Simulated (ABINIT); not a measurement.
# Beyond one shot: LiBr (Fm-3m), part 4 of 4

Wanted: G0W0 and self-consistent gaps of LiBr (Fm-3m), with the cost of the cycles.

ABINIT 10.8.3; PBE and many-body steps on it, plane waves. Known limits of the many-body steps: not at the basis limit; no spin-orbit coupling; coarse k mesh.

So far. Step 20 (Self-consistent COHSEX, cycle 6): Against the cycle before, the gap moves by −0.030 eV.

## Step 23: Self-consistent COHSEX, cycle 7

This step: self-consistent COHSEX on PBE, plane waves, norm-conserving pseudopotentials.

Input file run.abi:

```
acell 3*1.0 Angstrom
rprim 
  0.000000000000 2.750650000000 2.750650000000
  2.750650000000 0.000000000000 2.750650000000
  2.750650000000 2.750650000000 0.000000000000
ntypat 2
znucl 3 35
natom 2
typat 1 2
xred 
  0.000000000000 0.000000000000 0.000000000000
  0.500000000000 0.500000000000 0.500000000000
pp_dirpath "pseudos"
pseudos "Li.upf, Br.upf"
ecut 33
ngkpt 4 4 4
nshiftk 1
shiftk 0 0 0
kptopt 1
chksymbreak 0
istwfk *1
occopt 1
irdwfk 1
optdriver 4
nband 36
gwcalctyp 27
ecutsigx 33
symsigma 0
nkptgw 8
kptgw 
  0.0000000000 0.0000000000 0.0000000000
  0.2500000000 0.0000000000 0.0000000000
  0.5000000000 0.0000000000 0.0000000000
  0.2500000000 0.2500000000 0.0000000000
  0.5000000000 0.2500000000 0.0000000000
  -0.2500000000 0.2500000000 0.0000000000
  0.5000000000 0.5000000000 0.0000000000
  -0.2500000000 0.5000000000 0.2500000000
bdgw 
  1 15
  1 15
  1 15
  1 15
  1 15
  1 15
  1 15
  1 15
ecuteps 4
irdscr 1
irdqps 1
rhoqpmix 0.3
indata_prefix "in"
outdata_prefix "out"
tmpdata_prefix "tmp"
```

Started as:

```sh
$ OMP_NUM_THREADS=1 mpirun -n 4 abinit run.abi > log
```

Numbers of over 12 decimals in the logs are rounded to 6 here.

What it wrote:

```text
.Version 10.8.3 of ABINIT. v10.8.2 released Aug 2026.

 Symmetries : space group Fm -3 m (#225); Bravais cF (face-center cubic)
[... echo of the input left out ...]
== DATASET  1 ==================================================================
-   mpi_nproc: 4, omp_nthreads: 1 (-1 if OMP is not activated)

--- !DatasetInfo
iteration_state: {dtset: 1, }
dimensions: {natom: 2, nkpt: 8, mband: 36, nsppol: 1, nspinor: 1, nspden: 1, mpw: 2637, }
cutoff_energies: {ecut:  33.0, pawecutdg:  -1.0, }
[...]
.  kptgw no:  3; Maximum DeltaE = (   0.012  -0.000) for band index:  2
[...]
.  kptgw no:  7; Maximum DeltaE = (   0.013   0.000) for band index:  2
.  kptgw no:  8; Maximum DeltaE = (   0.013   0.000) for band index:  2

== END DATASET(S) ==============================================================
================================================================================

 -outvars: echo values of variables after computation  --------
           etotal      0.0000000000E+00
            nband          36
             nkpt           8
          spgroup         225
 [... the other variables as echoed above ...]

 Calculation completed.
```

It took 19 s on 4 MPI ranks of Arm Neoverse V1, shared host; peak memory 1 GiB; 74 s of CPU time.

Numbers from this step:

| Item | Value |
| --- | --- |
| quasiparticle gap on the mesh | 8.673 eV |
| gap of the density functional on the mesh | 4.938 eV |
| k of the valence top | 0, 0, 0 |
| k of the conduction bottom | 0, 0, 0 |
| least direct quasiparticle gap on the computed points | 8.673 eV |

Against the cycle before, the gap moves by −0.018 eV.

## Step 24: Screening, 4×4×4 mesh, 36 bands, screening to 108.8 eV

This step: RPA screening on PBE, plane waves, norm-conserving pseudopotentials.

Input file run.abi:

```
acell 3*1.0 Angstrom
rprim 
  0.000000000000 2.750650000000 2.750650000000
  2.750650000000 0.000000000000 2.750650000000
  2.750650000000 2.750650000000 0.000000000000
ntypat 2
znucl 3 35
natom 2
typat 1 2
xred 
  0.000000000000 0.000000000000 0.000000000000
  0.500000000000 0.500000000000 0.500000000000
pp_dirpath "pseudos"
pseudos "Li.upf, Br.upf"
ecut 33
ngkpt 4 4 4
nshiftk 1
shiftk 0 0 0
kptopt 1
chksymbreak 0
istwfk *1
occopt 1
irdwfk 1
optdriver 3
nband 36
ecuteps 4
inclvkb 2
awtr 1
symchi 1
gwcalctyp 27
nfreqre 1
nfreqim 0
mbpt_sciss 3.962 eV
nqptdm 1
qptdm 
  0 0 0
indata_prefix "in"
outdata_prefix "out"
tmpdata_prefix "tmp"
```

What it wrote:

```text
.Version 10.8.3 of ABINIT. v10.8.2 released Aug 2026.

 Symmetries : space group Fm -3 m (#225); Bravais cF (face-center cubic)
[... echo of the input left out ...]
== DATASET  1 ==================================================================
-   mpi_nproc: 4, omp_nthreads: 1 (-1 if OMP is not activated)

--- !DatasetInfo
iteration_state: {dtset: 1, }
dimensions: {natom: 2, nkpt: 8, mband: 36, nsppol: 1, nspinor: 1, nspden: 1, mpw: 2637, }
cutoff_energies: {ecut:  33.0, pawecutdg:  -1.0, }
[...]
[... chi0 elements left out ...]
 For q-point:  0.000010 0.000020 0.000030
  dielectric constant =   2.6381
  dielectric constant without local fields =   2.9947

  Average fulfillment of the sum rule on Im[epsilon] for q-point    1 :     72.43  [%]
[... wings left out ...]
== END DATASET(S) ==============================================================
================================================================================

 -outvars: echo values of variables after computation  --------
           etotal      0.0000000000E+00
            nband          36
             nkpt           8
          spgroup         225
 [... the other variables as echoed above ...]

 Calculation completed.
```

The job ended after 2.1 s (4 MPI ranks; peak memory 0.12 GiB; 8.3 s of CPU time).

This step gave:

```
ε∞ with local fields, on this mesh, along the program's q direction : 2.638
the same without local fields                                       : 2.995
plasma frequency                                                    : 18.20 eV
plane waves in the screening matrix                                 : 113
```

This screening uses the functional's bands under a rigid shift, the mean opening of the cycle before.

## Step 25: Screening, 4×4×4 mesh, 36 bands, screening to 108.8 eV

This step: RPA screening on PBE from quasiparticle energies and orbitals, plane waves, norm-conserving pseudopotentials.

Edit run.abi of step 24 so:

```diff
@@ -32,6 +32,12 @@
 nfreqim 0
-mbpt_sciss 3.962 eV
-nqptdm 1
+irdqps 1
+nqptdm 7
 qptdm 
-  0 0 0
+  0.2500000000 0.0000000000 0.0000000000
+  0.5000000000 0.0000000000 0.0000000000
+  0.2500000000 0.2500000000 0.0000000000
+  0.5000000000 0.2500000000 0.0000000000
+  -0.2500000000 0.2500000000 0.0000000000
+  0.5000000000 0.5000000000 0.0000000000
+  -0.2500000000 0.5000000000 0.2500000000
 indata_prefix "in"
```

Input file mrgscr.stdin:

```
2
merged
q0_SCR
out_SCR
1
```

Started as:

```sh
$ OMP_NUM_THREADS=1 mpirun -n 4 abinit run.abi > log; mrgscr < mrgscr.stdin
```

What it wrote:

```text
.Version 10.8.3 of ABINIT. v10.8.2 released Aug 2026.

 Symmetries : space group Fm -3 m (#225); Bravais cF (face-center cubic)
[... echo of the input left out ...]
== DATASET  1 ==================================================================
-   mpi_nproc: 4, omp_nthreads: 1 (-1 if OMP is not activated)

--- !DatasetInfo
iteration_state: {dtset: 1, }
dimensions: {natom: 2, nkpt: 8, mband: 36, nsppol: 1, nspinor: 1, nspden: 1, mpw: 2637, }
cutoff_energies: {ecut:  33.0, pawecutdg:  -1.0, }
[...]
q-point number  1        q = ( 0.250000, 0.000000, 0.000000) [r.l.u.]
--------------------------------------------------------------------------------
[... chi0 elements left out ...]
  Average fulfillment of the sum rule on Im[epsilon] for q-point    2 :    104.26  [%]

--------------------------------------------------------------------------------
  q-point number  2        q = ( 0.500000, 0.000000, 0.000000) [r.l.u.]
--------------------------------------------------------------------------------
[... chi0 elements left out ...]
  Average fulfillment of the sum rule on Im[epsilon] for q-point    3 :     91.59  [%]

 [... 5 further q-points ...]
```

The job ended after 3.2 s (4 MPI ranks; peak memory 0.44 GiB).

This step gave:

```
plasma frequency                    : 18.20 eV
plane waves in the screening matrix : 113
```

This screening reads the quasiparticle levels of the cycle before.

## Step 26: Self-consistent COHSEX, cycle 8

This step: self-consistent COHSEX on PBE, plane waves, norm-conserving pseudopotentials.

Edit run.abi of step 25 so:

```diff
@@ -23,14 +23,10 @@
 irdwfk 1
-optdriver 3
+optdriver 4
 nband 36
-ecuteps 4
-inclvkb 2
-awtr 1
-symchi 1
 gwcalctyp 27
-nfreqre 1
-nfreqim 0
-irdqps 1
-nqptdm 7
-qptdm 
+ecutsigx 33
+symsigma 0
+nkptgw 8
+kptgw 
+  0.0000000000 0.0000000000 0.0000000000
   0.2500000000 0.0000000000 0.0000000000
@@ -42,2 +38,15 @@
   -0.2500000000 0.5000000000 0.2500000000
+bdgw 
+  1 15
+  1 15
+  1 15
+  1 15
+  1 15
+  1 15
+  1 15
+  1 15
+ecuteps 4
+irdscr 1
+irdqps 1
+rhoqpmix 0.3
 indata_prefix "in"
```

Started as:

```sh
$ OMP_NUM_THREADS=1 mpirun -n 4 abinit run.abi > log
```

What it wrote:

```text
.Version 10.8.3 of ABINIT. v10.8.2 released Aug 2026.

 Symmetries : space group Fm -3 m (#225); Bravais cF (face-center cubic)
[... echo of the input left out ...]
== DATASET  1 ==================================================================
-   mpi_nproc: 4, omp_nthreads: 1 (-1 if OMP is not activated)

--- !DatasetInfo
iteration_state: {dtset: 1, }
dimensions: {natom: 2, nkpt: 8, mband: 36, nsppol: 1, nspinor: 1, nspden: 1, mpw: 2637, }
cutoff_energies: {ecut:  33.0, pawecutdg:  -1.0, }
[...]
.  kptgw no:  3; Maximum DeltaE = (   0.006  -0.000) for band index:  1
[...]
.  kptgw no:  7; Maximum DeltaE = (   0.006  -0.000) for band index:  1
.  kptgw no:  8; Maximum DeltaE = (   0.006  -0.000) for band index:  1

== END DATASET(S) ==============================================================
================================================================================

 -outvars: echo values of variables after computation  --------
           etotal      0.0000000000E+00
            nband          36
             nkpt           8
          spgroup         225
 [... the other variables as echoed above ...]

 Calculation completed.
```

It took 19 s on 4 MPI ranks; peak memory 1 GiB.

Numbers from this step:

| Property | Result |
| --- | --- |
| quasiparticle gap on the mesh | 8.665 eV |
| gap of the density functional on the mesh | 4.938 eV |
| k of the valence top | 0, 0, 0 |
| k of the conduction bottom | 0, 0, 0 |
| least direct quasiparticle gap on the computed points | 8.665 eV |

Against the cycle before, the gap moves by −0.008 eV.

## Step 27: Side by side

Times are wall times on 4 MPI ranks of Arm Neoverse V1, shared host, good to a factor of about two. A run's time includes the screening step that it read.

```csv
run,mesh,bands,screening cutoff (eV),DFT gap (eV),gap on the mesh (eV),direct (eV),ε∞ used,time
G0W0,4×4×4,36,108.8,4.938,6.868,6.868,3.34,6 s
"self-consistent COHSEX, cycle 1",4×4×4,36,108.8,4.938,7.973,7.973,3.34,22 s
"self-consistent COHSEX, cycle 2",4×4×4,36,108.8,4.938,8.631,8.631,2.73,24 s
"self-consistent COHSEX, cycle 3",4×4×4,36,108.8,4.938,8.759,8.759,2.64,24 s
"self-consistent COHSEX, cycle 4",4×4×4,36,108.8,4.938,8.754,8.754,2.63,24 s
"self-consistent COHSEX, cycle 5",4×4×4,36,108.8,4.938,8.721,8.721,2.63,24 s
"self-consistent COHSEX, cycle 6",4×4×4,36,108.8,4.938,8.691,8.691,2.63,24 s
"self-consistent COHSEX, cycle 7",4×4×4,36,108.8,4.938,8.673,8.673,2.64,24 s
"self-consistent COHSEX, cycle 8",4×4×4,36,108.8,4.938,8.665,8.665,2.64,24 s
```

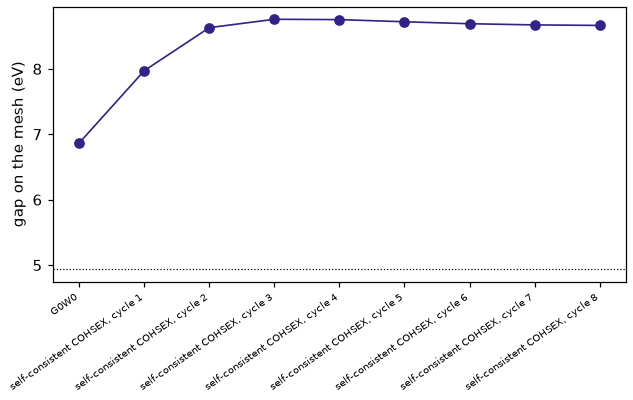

The gap through the cycles; the dotted line is the starting gap.

## Step 28: What came out

```json
{
  "G0W0": "6.868 eV",
  "self-consistent COHSEX, cycle 1": "7.973 eV",
  "self-consistent COHSEX, cycle 2": "8.631 eV",
  "self-consistent COHSEX, cycle 3": "8.759 eV",
  "self-consistent COHSEX, cycle 4": "8.754 eV",
  "self-consistent COHSEX, cycle 5": "8.721 eV",
  "self-consistent COHSEX, cycle 6": "8.691 eV",
  "self-consistent COHSEX, cycle 7": "8.673 eV",
  "self-consistent COHSEX, cycle 8": "8.665 eV",
  "known limits": "not at the basis limit; no spin-orbit coupling; coarse k mesh"
}
```

**Reading.** Only the bands that the input lists are updated; the others, empty or deep, keep the functional's energies or take a rigid shift. Self-consistent COHSEX ends at 8.66 eV, +1.80 eV from G0W0, after 8 cycles that took 3.1 min beside the first screening; the last moved the gap by 0.008 eV. Bands and cutoff are finite, so the gap is not at the basis limit. The miss can reach some tenths of an eV and take either sign; the mesh is an error of its own. The 4×4×4 mesh is coarse for this cell, which bears on the long-range parts of exchange and screening. In the updated screening the q = 0 part is built from Kohn-Sham bands under a rigid shift, the other q from the quasiparticle levels. The many-body steps are scalar-relativistic: spin-orbit coupling is not in them.

[Paths, hosts, dates, memory and timing lines, banners, echoed tables and standing remarks are left out of the program output.]

[Logs are printed without paths, hosts, clocks, repeated set-up lines and the standing remarks that a program may print on its own settings, such as how far it seeks lower states.]

[Runs of the session that timed out or met a known fault of the program may be left out.]

[Hosts, paths, dates, database ids (printed as entryN), source tags and the programs' standing remarks are cut or masked in the printed files.]

[G0W0 gaps are taken among the corrected bands and points alone; a level outside them can change the order at an edge.]

[Where the unnamed code stands beside ABINIT at settings called matched, ABINIT's density can come from a denser mesh and the files from another edition; pairs whose starting gaps differed by over 0.03 eV were left out, so agreement reads better than it is.]
